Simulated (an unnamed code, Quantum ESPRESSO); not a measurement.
# Lattice dynamics of BP (F-43m) in two programs, part 2 of 4

How does BP (F-43m) vibrate, and is this structure a minimum?

Quantum ESPRESSO 7.5; DFT LDA, scalar-relativistic, plane waves, PseudoDojo norm-conserving pseudopotentials.

So far. Step 2 (A probe with smearing): A gap of 1.3 eV opens on this mesh, so the crystal is taken as an insulator; the start stands at -5.5 GPa. Step 4 (Ground state): The cell stands at -0.014 GPa, close enough for phonons. The relaxed cell has a = 4.487 Å (conventional setting).

### 5. Linear response on the mesh

Linear response treats each wavevector in the unit cell, with no supercell; the 4×4×4 mesh fixes the range of the force constants to be had.

ph.in

```
phonons
&inputph
   prefix = 'x'
   outdir = './tmp'
   fildyn = 'x.dyn'
   tr2_ph = 1.0d-18
   epsil = .true.
   ldisp = .true.
   nq1 = 4
   nq2 = 4
   nq3 = 4
/
```

Command:

```sh
$ OMP_NUM_THREADS=1 mpirun -n 2 ph.x -nk 2 -in ph.in > ph.out
```

Numbers of over 12 decimals in the logs are rounded to 6 here.

The log of the run:

```text
[banners, grids, parts of the stress and lines that vanish by symmetry left out]
[banner, memory and clock lines left out]
Program PHONON v.7.5

[...]
Exchange-correlation= PW
                           (   1   4   0   0   0   0   0)
[...]
(   8 q-points):
[...]
kinetic-energy cut-off    =      76.0000  Ry
     charge density cut-off    =     304.0000  Ry
     convergence threshold     =      1.0E-18
[...]
Exchange-correlation= PW
                           (   1   4   0   0   0   0   0)
[...]
q = (   0.0000000   0.0000000   0.0000000 )
     25 Sym.Ops. (with q -> -q+G )
     G cutoff =  276.8154  (  13635 G-vectors)     FFT grid: ( 36, 36, 36)
     number of k points=    29
[...]
Mode symmetry, T_d (-43m)  point group:
[...]
Dielectric constant
[...]
End of electric fields calculation
          Dielectric constant in cartesian axis
          (       9.460565196       0.000000000      -0.000000000 )
          (       0.000000000       9.460565196      -0.000000000 )
          (      -0.000000000      -0.000000000       9.460565196 )
          Effective charges (d Force / dE) in cartesian axis without acoustic sum rule applied (asr)
           atom    1  B     Mean Z*:       -0.67736
      Ex  (       -0.67736        0.00000       -0.00000 )
      Ey  (        0.00000       -0.67736       -0.00000 )
      Ez  (       -0.00000        0.00000       -0.67736 )
           atom    2  P     Mean Z*:        0.60424
      Ex  (        0.60424       -0.00000        0.00000 )
      Ey  (       -0.00000        0.60424       -0.00000 )
      Ez  (        0.00000       -0.00000        0.60424 )
          Effective charges Sum: Mean:       -0.07311
[...]
Effective charges (d Force / dE) in cartesian axis with asr applied:
           atom    1  B     Mean Z*:       -0.64080
[...]
atom    2  P     Mean Z*:        0.64080
[...]
Representation #   1 modes #   1   2   3
[...]
End of self-consistent calculation
     Convergence has been achieved
     Representation #   2 modes #   4   5   6
[...]
End of self-consistent calculation
     Convergence has been achieved
[...]
Dielectric constant in cartesian axis
          (       9.460565196       0.000000000      -0.000000000 )
          (       0.000000000       9.460565196      -0.000000000 )
          (      -0.000000000      -0.000000000       9.460565196 )
          Effective charges (d Force / dE) in cartesian axis without acoustic sum rule applied (asr)
           atom    1  B     Mean Z*:       -0.67736
      Ex  (       -0.67736        0.00000       -0.00000 )
      Ey  (        0.00000       -0.67736       -0.00000 )
      Ez  (       -0.00000        0.00000       -0.67736 )
           atom    2  P     Mean Z*:        0.60424
      Ex  (        0.60424       -0.00000        0.00000 )
      Ey  (       -0.00000        0.60424       -0.00000 )
      Ez  (        0.00000       -0.00000        0.60424 )
          Effective charges Sum: Mean:       -0.07311
[...]
Effective charges (d Force / dE) in cartesian axis with asr applied:
           atom    1  B     Mean Z*:       -0.64080
[...]
atom    2  P     Mean Z*:        0.64080
[...]
Effective charges (d P / du) in cartesian axis
[...]
q = (    0.000000000   0.000000000   0.000000000 )
[...]
freq (    1) =      -0.013137 [THz] =      -0.438187 [cm-1]
     freq (    2) =      -0.013137 [THz] =      -0.438187 [cm-1]
     freq (    3) =      -0.013137 [THz] =      -0.438187 [cm-1]
     freq (    4) =      24.629645 [THz] =     821.556511 [cm-1]
     freq (    5) =      24.629645 [THz] =     821.556511 [cm-1]
     freq (    6) =      24.629645 [THz] =     821.556511 [cm-1]
[...]
Mode symmetry, T_d (-43m)  point group:
     freq (   1-   3) =         -0.4  [cm-1]   --> T_2  G_15 P_4   I+R
     freq (   4-   6) =        821.6  [cm-1]   --> T_2  G_15 P_4   I+R
[...]
Mode symmetry, C_3v (3m)   point group:
[...]
Representation #   1 mode #   1
[...]
End of self-consistent calculation
     Convergence has been achieved
     Representation #   2 mode #   2
[...]
End of self-consistent calculation
     Convergence has been achieved
     Representation #   3 modes #   3   4
[...]
Convergence has been achieved
     Representation #   4 modes #   5   6
[...]
Convergence has been achieved
[...]
q = (   -0.176776695   0.176776695  -0.176776695 )
[...]
freq (    1) =       5.361682 [THz] =     178.846471 [cm-1]
     freq (    2) =       5.361682 [THz] =     178.846471 [cm-1]
     freq (    3) =      10.561858 [THz] =     352.305667 [cm-1]
     freq (    4) =      23.841384 [THz] =     795.262956 [cm-1]
     freq (    5) =      23.841384 [THz] =     795.262956 [cm-1]
     freq (    6) =      24.317044 [THz] =     811.129264 [cm-1]
[...]
Mode symmetry, C_3v (3m)   point group:
     freq (   1-   2) =        178.8  [cm-1]   --> E    L_3
     freq (   3-   3) =        352.3  [cm-1]   --> A_1  L_1
     freq (   4-   5) =        795.3  [cm-1]   --> E    L_3
     freq (   6-   6) =        811.1  [cm-1]   --> A_1  L_1
[...]
Mode symmetry, C_3v (3m)   point group:
[...]
Representation #   1 mode #   1
[...]
Convergence has been achieved
     Representation #   2 mode #   2
[...]
Convergence has been achieved
     Representation #   3 modes #   3   4
[...]
Convergence has been achieved
     Representation #   4 modes #   5   6
[...]
Convergence has been achieved
[...]
q = (    0.353553391  -0.353553391   0.353553391 )
[...]
freq (    1) =       6.698300 [THz] =     223.431239 [cm-1]
     freq (    2) =       6.698300 [THz] =     223.431239 [cm-1]
[...]
Mode symmetry, C_3v (3m)   point group:
     freq (   1-   2) =        223.4  [cm-1]   --> E    L_3
     freq (   3-   3) =        518.0  [cm-1]   --> A_1  L_1
     freq (   4-   4) =        776.2  [cm-1]   --> A_1  L_1
     freq (   5-   6) =        782.9  [cm-1]   --> E    L_3
[...]
Mode symmetry, C_2v (mm2)  point group:
[...]
Convergence has been achieved
[...]
Convergence has been achieved
[...]
Convergence has been achieved
[...]
Convergence has been achieved
[...]
q = (    0.000000000   0.353553391   0.000000000 )
[...]
Mode symmetry, C_2v (mm2)  point group:
     freq (   1-   1) =        241.0  [cm-1]   --> B_1  D_3  S_3
     freq (   2-   2) =        241.0  [cm-1]   --> B_2  D_4  S_4
     freq (   3-   3) =        368.2  [cm-1]   --> A_1  D_1  S_1
     freq (   4-   4) =        766.2  [cm-1]   --> B_1  D_3  S_3
     freq (   5-   5) =        766.2  [cm-1]   --> B_2  D_4  S_4
     freq (   6-   6) =        824.2  [cm-1]   --> A_1  D_1  S_1
[...]
Mode symmetry, C_s (m)     point group:
[...]
q = (    0.530330086  -0.176776695   0.530330086 )
[...]
Mode symmetry, C_s (m)     point group:
     freq (   1-   1) =        284.4  [cm-1]   --> A''
     freq (   2-   2) =        367.9  [cm-1]   --> A'
     freq (   3-   3) =        465.4  [cm-1]   --> A'
     freq (   4-   4) =        718.6  [cm-1]   --> A'
     freq (   5-   5) =        747.1  [cm-1]   --> A''
     freq (   6-   6) =        805.8  [cm-1]   --> A'
[...]
Mode symmetry, C_s (m)     point group:
[...]
q = (    0.353553391   0.000000000   0.353553391 )
[...]
Mode symmetry, C_s (m)     point group:
     freq (   1-   1) =        262.8  [cm-1]   --> A''
     freq (   2-   2) =        358.2  [cm-1]   --> A'
     freq (   3-   3) =        418.9  [cm-1]   --> A'
     freq (   4-   4) =        730.6  [cm-1]   --> A'
     freq (   5-   5) =        758.8  [cm-1]   --> A''
     freq (   6-   6) =        807.9  [cm-1]   --> A'
[...]
Mode symmetry, D_2d (-42m) point group:
[...]
Representation #   3 modes #   3   4
[...]
Convergence has been achieved
     Representation #   4 modes #   5   6
[...]
Convergence has been achieved
[...]
q = (    0.000000000  -0.707106781   0.000000000 )
[...]
freq (    5) =      21.877589 [THz] =     729.757819 [cm-1]
     freq (    6) =      24.111923 [THz] =     804.287193 [cm-1]
[...]
Mode symmetry, D_2d (-42m) point group:
     freq (   1-   2) =        312.4  [cm-1]   --> E    X_5  W_3
     freq (   3-   3) =        537.0  [cm-1]   --> A_1  X_1  W_1
     freq (   4-   5) =        729.8  [cm-1]   --> E    X_5  W_3
     freq (   6-   6) =        804.3  [cm-1]   --> B_2  X_3  W_2
[...]
Mode symmetry, S_4 (-4)    point group:
[...]
Convergence has been achieved
[...]
Convergence has been achieved
[...]
Convergence has been achieved
[...]
Convergence has been achieved
     Representation #   5 mode #   5
[...]
End of self-consistent calculation
     Convergence has been achieved
     Representation #   6 mode #   6
[...]
End of self-consistent calculation
     Convergence has been achieved
[...]
q = (   -0.353553391  -0.707106781   0.000000000 )
[...]
freq (    1) =      11.113183 [THz] =     370.695873 [cm-1]
     freq (    2) =      12.529782 [THz] =     417.948547 [cm-1]
     freq (    3) =      13.324506 [THz] =     444.457673 [cm-1]
     freq (    4) =      20.509152 [THz] =     684.111668 [cm-1]
     freq (    5) =      21.876999 [THz] =     729.738145 [cm-1]
     freq (    6) =      24.052393 [THz] =     802.301458 [cm-1]
[...]
Mode symmetry, S_4 (-4)    point group:
     freq (   1-   1) =        370.7  [cm-1]   --> E*   W_2
     freq (   2-   2) =        417.9  [cm-1]   --> B    W_3
     freq (   3-   3) =        444.5  [cm-1]   --> A    W_1
     freq (   4-   4) =        684.1  [cm-1]   --> E    W_4
     freq (   5-   5) =        729.7  [cm-1]   --> B    W_3
     freq (   6-   6) =        802.3  [cm-1]   --> E*   W_2
```

Numbers from this step:

```yaml
miss_of_the_charge_sum_rule: 0.07312 e
largest_acoustic_frequency_at_the_zone_centre_before_the_sum_rule: -0.44 cm⁻¹
highest_optical_zone_centre_mode_no_lo_to_term: 821.6 cm⁻¹
lowest_optical_zone_centre_mode: 821.6 cm⁻¹
mean_high_frequency_dielectric_constant: 9.461
largest_born_charge_in_size_third_of_the_trace: 0.6774 e
lowest_mode_on_the_q_mesh_acoustic_ones_at_the_zone_centre_apart: 178.8 cm⁻¹
```

Frequencies (cm⁻¹) at each irreducible wavevector; negative means imaginary. Frequencies by wavevector:

```
  q (fractions)  star  mode 1  mode 2  mode 3  mode 4  mode 5  mode 6
          0 0 0     1   -0.44   -0.44   -0.44   821.6   821.6   821.6
       0 0 0.25     8   178.8   178.8   352.3   795.3   795.3   811.1
       0 0 -0.5     4   223.4   223.4     518   776.2   782.9   782.9
    0 0.25 0.25     6     241     241   368.2   766.2   766.2   824.1
    0 0.25 -0.5    24   284.4   367.9   465.4   718.6   747.1   805.8
   0 0.25 -0.25    12   262.8   358.2   418.9   730.6   758.8   807.9
    0 -0.5 -0.5     3   312.4   312.4     537   729.8   729.8   804.3
0.25 -0.5 -0.25     6   370.7   417.9   444.5   684.1   729.7   802.3
```

Born charge (rows field, columns displacement), before the sum rule (e), principal values of the symmetric part by kind of site:

```
atom  atoms with these values      low   middle     high     mean
  B1                        1  -0.6774  -0.6774  -0.6774  -0.6774
  P2                        1   0.6042   0.6042   0.6042   0.6042
```

In full for B1:

```
-0.6774  0.0000  0.0000
 0.0000 -0.6774  0.0000
 0.0000  0.0000 -0.6774
```

High-frequency dielectric tensor:

```
9.46 0.00 0.00
0.00 9.46 0.00
0.00 0.00 9.46
```

The acoustic modes at Γ come out as far as 0.4 cm⁻¹ from zero, where they should vanish, a small numerical error; the Born charges miss their sum rule by 0.073 e, too much: mesh or cutoff is short for the field response.

### 6. Fourier transform to real space

The dynamical matrices of the mesh are Fourier-transformed to force constants in real space, after the long-range dipole part is taken out.

q2r.in

```
&input
   fildyn = 'x.dyn'
   zasr = 'simple'
   flfrc = 'x.fc'
/
```

Command:

```sh
$ q2r.x < q2r.in > q2r.out
```

The log of the run:

```text
[banners, grids, parts of the stress and lines that vanish by symmetry left out]
[banner, memory and clock lines left out]
Program Q2R v.7.5

  reading grid info from file x.dyn0

  reading force constants from file x.dyn1
 macroscopic fields = T
   9.46057   0.00000  -0.00000
   0.00000   9.46057  -0.00000
[...]
na=            1
[...]
na=            2
[...]
-0.00000   0.60424  -0.00000
   0.00000  -0.00000   0.60424
  alpha Ewald:   0.910577
  nqs=            1
 q=   0.00000000  0.00000000  0.00000000
  reading force constants from file x.dyn2
  alpha Ewald:   0.910577
  nqs=            8
 q=  -0.17677670  0.17677670 -0.17677670
[...]
reading force constants from file x.dyn7
  alpha Ewald:   0.910577
  nqs=            3
[...]
reading force constants from file x.dyn8
  alpha Ewald:   0.910577
  nqs=            6
[...]
q=   0.00000000 -0.35355339 -0.70710678
 q=  -0.00000000  0.35355339 -0.70710678

      q-space grid ok, #points =   64

      fft-check warning: sum of imaginary terms = 1.153803E-10
```

### 7. Dispersion

From the force constants any wavevector is cheap; points of the mesh come back as solved, but for the sum rule and, in polar crystals, the LO-TO term at Γ; the rest is interpolation.

matdyn.in

```
&input
   asr = 'simple'
   flfrc = 'x.fc'
   flfrq = 'x.freq'
   flvec = 'x.modes'
   q_in_band_form = .true.
   q_in_cryst_coord = .true.
/
8
  0.0000000   0.0000000   0.0000000  12  ! GAMMA
  0.0000000   0.5000000   0.5000000  12  ! X
 -0.0000000   0.6250000   0.3750000   1  ! U
 -0.3750000   0.3750000  -0.0000000  12  ! K
  0.0000000   0.0000000   0.0000000  12  ! GAMMA
 -0.0000000   0.5000000  -0.0000000  12  ! L
 -0.2500000   0.5000000   0.2500000  12  ! W
  0.0000000   0.5000000   0.5000000   1  ! X
```

Command:

```sh
$ matdyn.x -in matdyn.in > matdyn.out
```

The log of the run:

```text
[banner, memory and clock lines left out]
Program MATDYN v.7.5

 mass for atomic type   1 not given; uses mass from file x.fc
 mass for atomic type   2 not given; uses mass from file x.fc
```

Read from the output:

```
lowest frequency on the path : 0 cm⁻¹
```

Matdyn.x, sum rule simple. Phonon branches along the path, in cm⁻¹:

```
    point  branch 1  branch 2  branch 3  branch 4  branch 5  branch 6
        Γ         0         0         0       822       822       829
        X       312       312       537       730       730       804
        U       310       405       480       692       734       809
jump to K       310       405       480       692       734       809
        Γ         0         0         0       822       822       829
        L       223       223       518       776       783       783
        W       371       418       444       684       730       802
        X       312       312       537       730       730       804
```

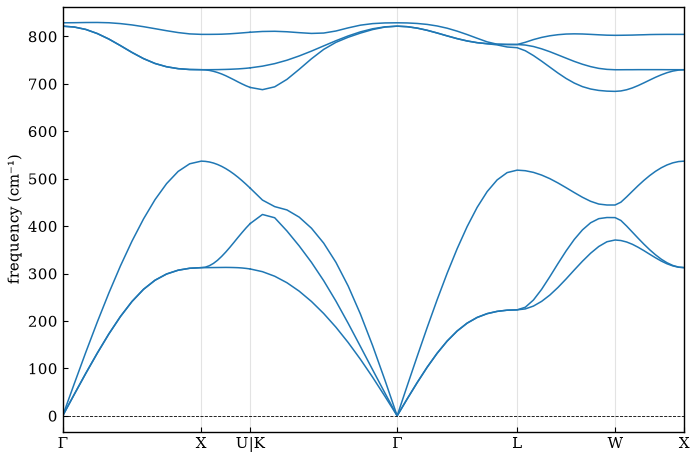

Phonon branches along the path.

All branches are real along the path.

### 8. Sums over the zone

Sums over the zone need many more wavevectors than were solved, so the interpolation is sampled on a dense mesh.

matdyn.in

```
&input
   asr = 'simple'
   flfrc = 'x.fc'
   dos = .true.
   fldos = 'x.dos'
   nk1 = 17
   nk2 = 17
   nk3 = 17
   deltaE = 1.0
/
```

Command:

```sh
$ matdyn.x -in matdyn.in > matdyn.out
```

The log of the run:

```text
[banner, memory and clock lines left out]
Program MATDYN v.7.5

 mass for atomic type   1 not given; uses mass from file x.fc
 mass for atomic type   2 not given; uses mass from file x.fc
```

This step gave:

| Quantity | Value |
| --- | --- |
| share of modes beyond 3i cm⁻¹ on the dense interpolated mesh | 0 |
| zero-point energy per atom | 102.8 meV |
| heat capacity at 300 K | 14.48 J/(mol atoms K) |
| vibrational entropy at 300 K | 9.864 J/(mol atoms K) |

The phonon density of states has structure finer than the step of the table below, so its rows give means over 50 cm⁻¹, whole bins alone (the curve runs from 0 to 830 cm⁻¹). Peaks (cm⁻¹: height): total 315.0: 0.0163, 735.0: 0.0327, 805.0: 0.118; B 735.0: 0.0271, 805.0: 0.104; P 315.0: 0.0134, 465.0: 0.0135, 735.0: 0.00568, 805.0: 0.0138.

Tetrahedra. Table of phonon density of states by wavenumber; means over each step; values in 1/cm⁻¹/cell:

```
wavenumber (cm⁻¹)    total        B        P
               50   1.1e-4   2.9e-5   7.9e-5
              100   5.6e-4   1.4e-4   4.2e-4
              150  0.00151   3.7e-4  0.00114
              200  0.00403   9.4e-4  0.00309
              250  0.00987  0.00214  0.00773
              300   0.0133  0.00253   0.0108
              350  0.00923  0.00147  0.00775
              400  0.00674   9.2e-4  0.00582
              450  0.00958   6.7e-4  0.00892
              500  0.00491   1.8e-4  0.00473
              550   1.1e-4   2.0e-6   1.1e-4
              600        0        0        0
              650        0        0        0
              700  0.00850  0.00793   5.7e-4
              750   0.0237   0.0193  0.00440
              800   0.0269   0.0226  0.00428
```

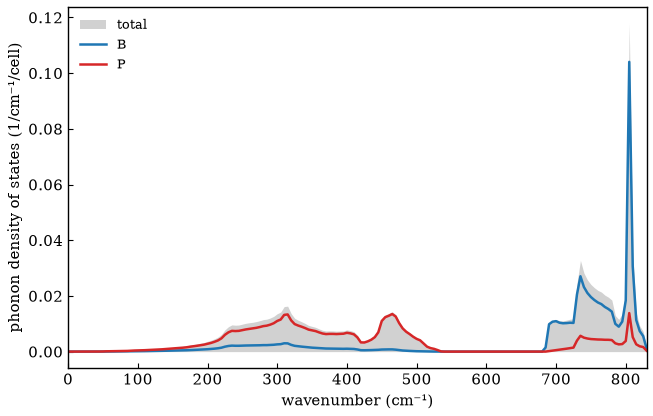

Phonon density of states, plotted against wavenumber.

Harmonic thermodynamic functions per atom, summed over the density of states scaled to three modes an atom; melting is ignored. Thermodynamic functions:

```
T (K)  F_vib (meV/atom)  S (J/mol-atom/K)  C_V (J/mol-atom/K)
    0             102.8                 0                   0
   50             102.8             0.097               0.367
  100             102.5             1.024               2.909
  200             99.55             5.043               9.345
  300             91.83             9.864               14.48
  400             79.16             14.53               17.83
  500             61.88             18.75               19.91
  600             40.46              22.5               21.24
  700             15.37             25.85               22.13
  800               -13             28.84               22.73
  900            -44.32             31.55               23.17
 1000            -78.31             34.01               23.49
```

At 300 K the heat capacity has reached 58 % of the Dulong-Petit value.

### 9. Modes with the sum rule

A rigid shift of the crystal must cost nothing, but grids and finite bases break this; the acoustic sum rule is imposed before the matrix is diagonalised again. With Born charges the intensities follow, and the static dielectric tensor.

dynmat.in

```
&input
   fildyn = 'x.dyn1'
   asr = 'simple'
   fileig = 'dynmat.eig'
   lperm = .true.
/
```

Command:

```sh
$ dynmat.x -in dynmat.in > dynmat.out
```

The log of the run:

```text
[banner, memory and clock lines left out]
Program DYNMAT v.7.5

     Reading Dynamical Matrix from file x.dyn1
     ...Force constants read
     ...epsilon and Z* read
     A direction for q was not specified:TO-LO splitting will be absent

     Polarizability (A^3 units)
     multiply by 0.261767 for Clausius-Mossotti correction
        15.205210    0.000000   -0.000000
         0.000000   15.205210   -0.000000
        -0.000000   -0.000000   15.205210

     IR activities are in (D/A)^2/amu units

# mode   [cm-1]    [THz]      IR
    1     -0.00   -0.0000    0.0000
    2      0.00    0.0000    0.0000
    3      0.00    0.0000    0.0000
    4    821.56   24.6297    1.1822
    5    821.56   24.6297    1.1822
    6    821.56   24.6297    1.1822

Electronic dielectric permittivity tensor (relative, adimensional)
         9.460565    0.000000   -0.000000
         0.000000    9.460565   -0.000000
        -0.000000   -0.000000    9.460565

 ... with zone-center polar mode contributions
         9.625981    0.000000    0.000000
         0.000000    9.625981    0.000000
         0.000000    0.000000    9.625981
```

Read from the output:

```yaml
mean_static_dielectric_constant: 9.626
```

Unit eigenvectors of the mass-weighted matrix after the sum rule; no LO-TO term. The modes at Γ (shares of kinetic energy by element, %):

```
mode  frequency (cm⁻¹)  symmetry  B %  P %
   1               0.0  acoustic   26   74
   2               0.0  acoustic   26   74
   3               0.0  acoustic   26   74
   4             821.6        T2   74   26
   5             821.6        T2   74   26
   6             821.6        T2   74   26
```

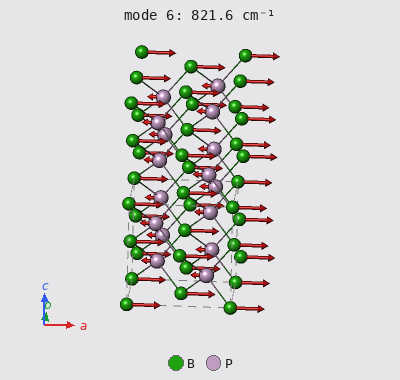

Displacement patterns of mode 6 at Γ; arrows are exaggerated. Bonds to atoms that aren't drawn are left out. 1×2×2 conventional cells are drawn. Some periodic images of atoms are drawn too.

Degenerate modes summed, no LO-TO term. Infrared lines, with heights relative to the strongest:

```
position (cm⁻¹)  lines merged  label  IR intensity, relative
            822             3     T2                     100
```

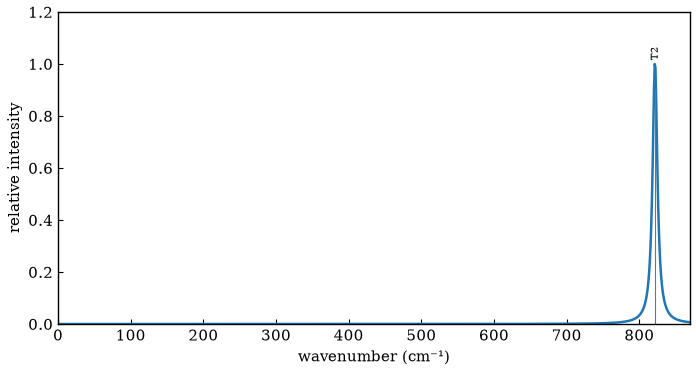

The infrared spectrum, broadened with Lorentzians of width 8 cm⁻¹; bars mark the lines.

Static dielectric tensor (ions relaxed, fixed cell):

```
9.63 0.00 0.00
0.00 9.63 0.00
0.00 0.00 9.63
```

The rule moves no optical mode by more than 0.1 cm⁻¹.

(Continued in part 3 of 4.)

[Host names and launcher messages were left out of these logs when they were recorded.]

[Logs are printed without paths, hosts, clocks, repeated set-up lines and the standing remarks that a program may print on its own settings, such as how far it seeks lower states.]

[Hosts, paths, dates, database ids (printed as entryN), source tags and the programs' standing remarks are cut or masked in the printed files.]
